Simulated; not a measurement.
**Field-gradient calculation, with input and output: BN**

System: BN (4 atoms in the cell).
Method: DFT, PBE, plane-wave PAW, default files, scalar-relativistic, PAW set soft_1, no spin polarisation.

The structure derives from an entry of the Crystallography Open Database.

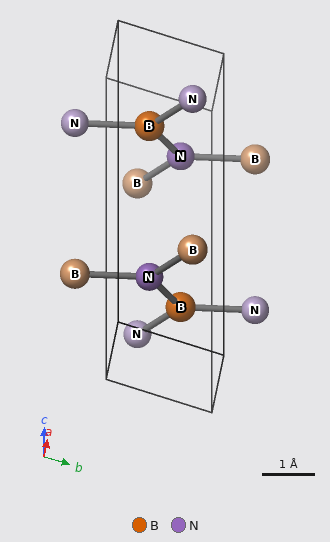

Figure 1. The structure as given in the input (ball-and-stick view of the cell of the calculation, seen at an oblique angle; neighbours outside the cell are drawn fainter).

**Input file**
```yaml
crystal:
  lattice:
    - [2.54, 0.0, 0.0]
    - [-1.27, 2.1997045256, 0.0]
    - [0.0, 0.0, 6.598]
  atoms:
    - { symbol: B, position: [0.3333333333, 0.6666666667, 0.25] }
    - { symbol: B, position: [0.6666666667, 0.3333333333, 0.75] }
    - { symbol: "N", position: [0.3333333333, 0.6666666667, 0.75] }
    - { symbol: "N", position: [0.6666666667, 0.3333333333, 0.25] }
kpoints:
  mp_grid: { grid: [15, 15, 5] }
scf:
  occupations: { method: fermi_dirac, width: 0.01 }
hamiltonian:
  xc: pbe
  pseudopotentials: { kind: paw, paw: { folder: soft_1 } }
output:
  forces: true
  stress: true
  populations: true
  efg:
    quadrupole_moments_barn: { B: 0.04059, "N": 0.02044 }
    contact_densities: true
```

Launch command:
```bash
dft run input.yaml --threads 2 --pin off --max-ram 4096MiB --backend cpu --events-out ev --progress --plain --runs-dir out
```

**What the program printed**
```
Engine: dft, aarch64-unknown-linux-gnu
Pseudopotentials: kind: paw
Pseudopotential: B, paw, valence charge 3, recommended cutoff 420 eV (normal), [file]
Pseudopotential: N, paw, valence charge 5, recommended cutoff 420 eV (normal), [file]
Functional definition: PBE
  parameter kappa = 0.804
  parameter beta = 0.06672455060314922
  exchange = pbe_x(kappa = kappa, mu = beta*pi^2/3)
  correlation = pbe_c(beta = beta)
Crystal: 4 atoms, lattice volume = 36.865 Å³
Basis set: ecut = 420 eV, 737 PW (Γ), exchange–correlation on 36×36×90 points (8 copies of the dense FFT grid, shifted against one another)
Bands: 12, of which v1, the nominal top of the filled ones, is band 8 counted from 1 (7 counted from 0)
Symmetry: 24 space group operations
Space group: P63/mmc (ITA 194), of the structure as read, at distance tolerance 3.3e-5 Å
k-points: 81 of 1125
Non-local potential: B, projectors of the file, l = 0: 2, l = 1: 2, l = 2: 1
Non-local potential: N, projectors of the file, l = 0: 2, l = 1: 2, l = 2: 1
PAW form: soft (Blöchl's): semilocal exchange-correlation on the pseudo side does not see the compensation charge
PAW one-centre angular grid: B, 110 points (default); XC on 64 Gauss nodes
PAW one-centre angular grid: N, 110 points (default); XC on 64 Gauss nodes
Initial density: superposition of atomic densities (chi_scale 0.1, normalization cell, long waves kept (reshape's long-wave potential 0.01 eV rms))
Initial wavefunctions: pseudopotential atomic-orbital guess
Functional: x = pbe(κ = 0.804, μ = 0.2195149727645171), c = pbe(β = 0.06672455060314922)
SCF iter   1: F=—  HF=-1087.187302 eV  |F-HF|=—  |Δ(HF+E_count)|=         —  Δρ=1.39e-1  dr2=7.04e0  ethr=3.10e-3  ⟨swp⟩=5.6  Hψ=5756  notcnv=0
preconditioner: auto → none  [insulator: Δε(μ)=5.678 eV  Ē_g=16.574 eV  σ=0.010 eV  W_gap=1.00  n_scr=4 (ndim 8)  ℏωp=24.5 eV  f_vac=0.000  D(μ)=0.00/eV (n_scr^D=0)  ε∞_Penn≈3.2]
SCF iter   2: F=—  HF=-1085.044967 eV  |F-HF|=—  |Δ(HF+E_count)|=    2.14e0  Δρ=6.85e-2  dr2=9.53e-1  ethr=3.10e-3  ⟨swp⟩=3.1  Hψ=2951  notcnv=0
SCF iter   3: F=—  HF=-1084.805272 eV  |F-HF|=—  |Δ(HF+E_count)|=   2.40e-1  Δρ=2.52e-2  dr2=1.15e-1  ethr=3.10e-3  ⟨swp⟩=2.5  Hψ=2122  notcnv=0
SCF iter   4: F=—  HF=-1084.789048 eV  |F-HF|=—  |Δ(HF+E_count)|=   1.62e-2  Δρ=2.80e-3  dr2=1.36e-3  ethr=7.19e-4  ⟨swp⟩=2.8  Hψ=2139  notcnv=0
SCF iter   5: F=—  HF=-1084.789667 eV  |F-HF|=—  |Δ(HF+E_count)|=   6.19e-4  Δρ=2.73e-4  dr2=1.10e-5  ethr=8.51e-6  ⟨swp⟩=2.5  Hψ=1896  notcnv=0
SCF iter   6: F=—  HF=-1084.789663 eV  |F-HF|=—  |Δ(HF+E_count)|=   4.39e-6  Δρ=2.78e-5  dr2=1.19e-7  ethr=6.88e-8  ⟨swp⟩=2.5  Hψ=1518  notcnv=0
SCF iter   7: F=-1084.789663 eV  HF=-1084.789663 eV  |F-HF|=1.43e-9  |Δ(HF+E_count)|=   1.74e-7  Δρ=3.16e-6  dr2=2.43e-9  ethr=6.25e-10  ⟨swp⟩=5.3  Hψ=5155  notcnv=0
SCF 1 converged in 7 iterations: F = -1084.789663 eV  dr2 = 2.43e-9
  greatest PAW one-centre occupation: 0.795 electrons in one spin orbital (limit 2), on the N atom at site 3 (counted from 0), in its partial waves of l = 0
```

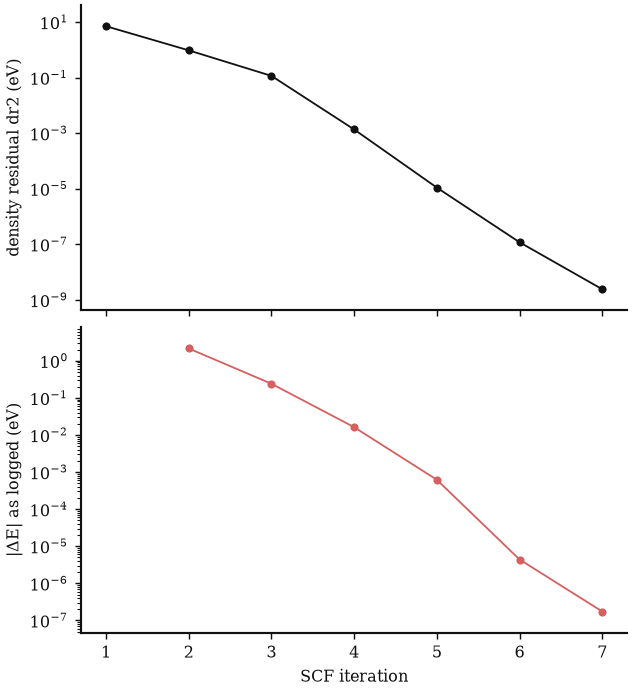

Figure 2. Convergence of the self-consistent field: density residual dr2 and size of the energy change against the SCF iteration. The residual falls at every step.

```
SCF converged after 7 iterations
Free energy (F): -1084.789663 eV
Harris-Foulkes:  -1084.789663 eV  (|F-HF|=1.43e-9)
Internal energy: -1084.789663 eV  (E = F + TS)
E sigma→0 (E₀):  -1084.789663 eV
Fermi energy:    6.698576 eV
--- Per-component energies (eV) ---
  E_band       = -39.318027
  E_kinetic    = 358.764709
  E_local      = -645.197192  (includes V_loc(G=0)·N_el)
  E_nonlocal   = 85.708233
  E_hartree    = 217.028555
  E_xc         = -182.997990
  E_vxc        = -225.648053  (∫ρ·V_xc dr)
  E_paw        = -413.564286  (= ΣΔE_a)
  E_vpaw       = -47.004277  (= ΣTr[D̂ρ^β])
  E_aug_tail   = 0.001914  (compensation charges beyond the density's cutoff)
  E_ewald      = -504.533606
  E_smearing   = -0.000000  (= −TS)
  E_closure    = -0.000000  (closes the sum)
  Σ components = -1084.789663   (vs F -1084.789663, Δ=0.00e0)
--- Forces (eV/Å), atoms counted from 1 ---
  atom   1  B     -0.00000000    -0.00000000     0.00000000
  atom   2  B     -0.00000000     0.00000000     0.00000000
  atom   3  N     -0.00000000    -0.00000000     0.00000000
  atom   4  N      0.00000000     0.00000000     0.00000000
  max |Σ_I F_I| component: 2.96e-16 eV/Å
--- Stress (GPa, compression-positive) ---
      -11.412457      -0.000000       0.000000
        0.000000     -11.412457       0.000000
        0.000000       0.000000       3.042964
  P = ⅓ Tr σ = -6.5940 GPa (-65.940 kbar)
--- PAW observables at the nuclei: V_zz in 10²¹ V/m², potentials from the cell's mean, atoms counted from 1 ---
  atom   1  B  V_zz =    +2.728596   η = 0.0000   by run symmetry: allowed   C_q = +2.6780 MHz
            electrostatic potential = -321.745155 V   contact ρ = 487.044636 e/Å³
  atom   2  B  V_zz =    +2.728596   η = 0.0000   by run symmetry: allowed   C_q = +2.6780 MHz
            electrostatic potential = -321.745155 V   contact ρ = 487.044636 e/Å³
  atom   3  N  V_zz =    -0.789163   η = 0.0000   by run symmetry: allowed   C_q = -0.3900 MHz
            electrostatic potential = -511.750402 V   contact ρ = 1413.104699 e/Å³
  atom   4  N  V_zz =    -0.789163   η = 0.0000   by run symmetry: allowed   C_q = -0.3900 MHz
            electrostatic potential = -511.750402 V   contact ρ = 1413.104699 e/Å³
--- Band table (eV; the first three rows and the last of 81) ---
  k-point 0: bands = ["-12.9978", "-12.6845", "-1.4797", "0.7394", "3.1775", "3.1775", "3.2202", "3.2202", "9.8430", "14.7767", "15.7665", "15.7665"]
  k-point 1: bands = ["-12.9696", "-12.7164", "-1.3056", "0.4705", "3.1820", "3.1820", "3.2162", "3.2162", "10.3028", "14.1800", "15.7792", "15.7792"]
  k-point 2: bands = ["-12.8943", "-12.7977", "-0.8234", "-0.1559", "3.1923", "3.1923", "3.2055", "3.2055", "11.4675", "12.9066", "15.8124", "15.8124"]
  k-point 80: bands = ["-9.3343", "-9.3343", "-3.1221", "-3.0673", "-2.5420", "-2.5420", "4.5440", "4.5440", "9.1068", "9.1068", "16.0115", "16.9112"]
--- Löwdin populations: 4 sites ---
  site symbol       q [e]
     0      B      2.6161
     1      B      2.6161
     2      N      5.3268
     3      N      5.3268
  spilling = 0.007132 (of n_electrons = 16.000000)
```

**File populations.tsv**
```
# site	symbol	l	j	q
# orbitals = lowdin
# n_electrons = 16.000000
# spilling = 0.007132
0	B	0_2S	-	0.642476
0	B	1_2P	-	1.973653
1	B	0_2S	-	0.642476
1	B	1_2P	-	1.973653
2	N	0_2S	-	1.156762
2	N	1_2P	-	4.170051
3	N	0_2S	-	1.156762
3	N	1_2P	-	4.170051
```

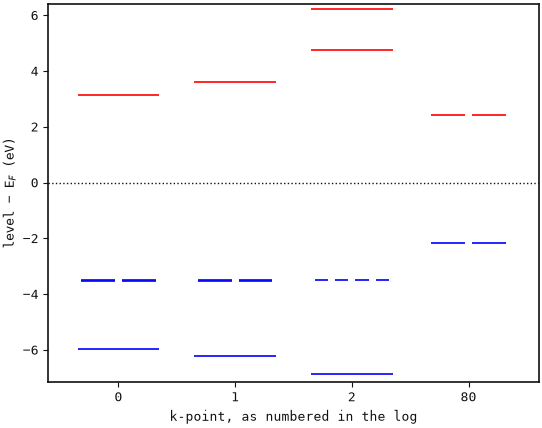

Figure 3. Kohn–Sham levels near the Fermi level (dotted) at the few k-points that the log prints; levels within 0.02 eV of each other stand side by side. Among these points the highest filled and lowest empty levels are 4.56 eV apart; the gap on the full mesh, 4.20 eV, has an edge at a point that isn't printed.

**Summary**

| quantity | value |
| --- | --- |
| outcome | converged |
| space group (tolerance 0.01 Å) | P6₃/mmc (194) |
| electrons treated | 16 |
| free energy | −1084.7897 eV |
| Fermi energy | 6.699 eV |
| gap on the k-point mesh | 4.20 eV |
| pressure | −6.59 GPa |
| field gradient V_zz (10²¹ V/m²) | B 2.73, B 2.73, N −0.79, N −0.79 |
| largest force (length of the vector) | under 0.001 eV/Å |
| hardware | 2 threads of Arm Neoverse N1, 54 GiB of memory available, shared host |
| wall time | 3.5 s (CPU time 6.3 s) |
| peak memory | 0.32 GiB |
